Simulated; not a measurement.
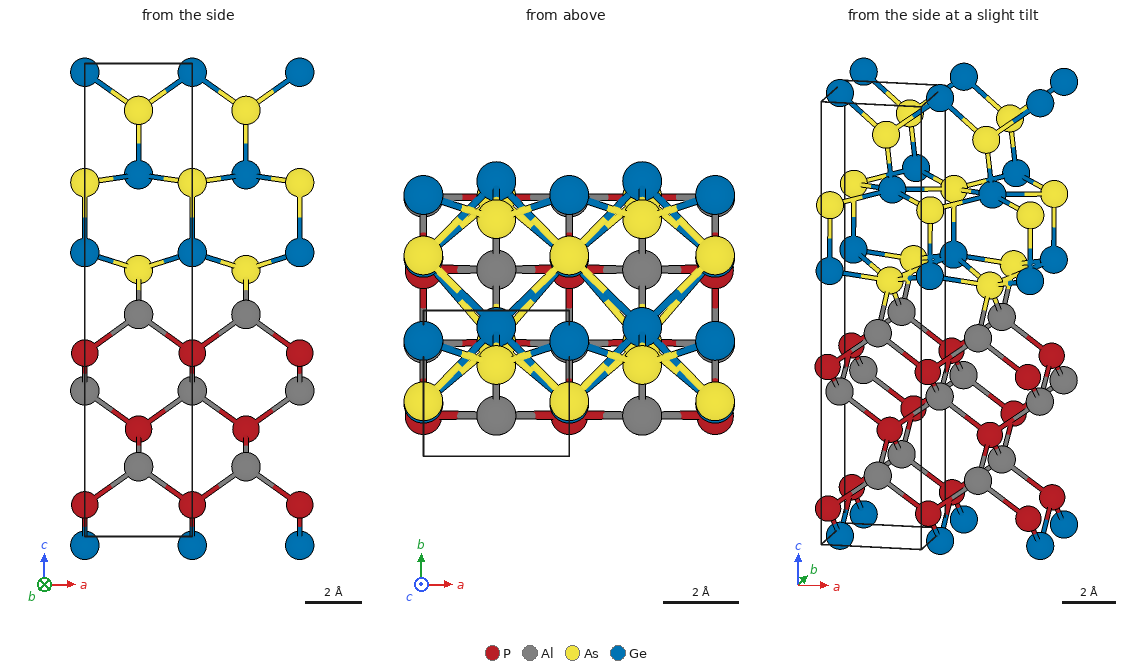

A ball-and-stick picture of a periodic stack of two materials, seen from the side, from above and from the side at a slight tilt; the box is the simulation cell in a reduced setting, and 2×2 cells are drawn in the plane (a layer on the cell's face shows at both ends).

State the materials and surface orientations.

AlP (1 0 0) (F-43m, 6 atoms) and GeAs (0 0 1) (I4mm, 6 atoms).

Give the in-plane cell and the period of the stack.

The in-plane vectors are 3.89 and 3.89 Å long, those of AlP, to which GeAs is strained; the stack repeats after 17.1 Å.

The atoms and the stacking vector were relaxed with DFT PBE, scalar-relativistic, plane waves, PAW, the in-plane cell held. The two parents, named as they started, are listed structures, not always the stable forms, and thin layers can change their stacking on relaxation.

Run time: the PBE cell relaxation behind this (12 atoms in its input) took 30 min of wall time on 2 threads of Intel Xeon Platinum 8488C (Sapphire Rapids), with a peak memory of 1.6 GiB. The host was shared with other jobs. The program was a development build.
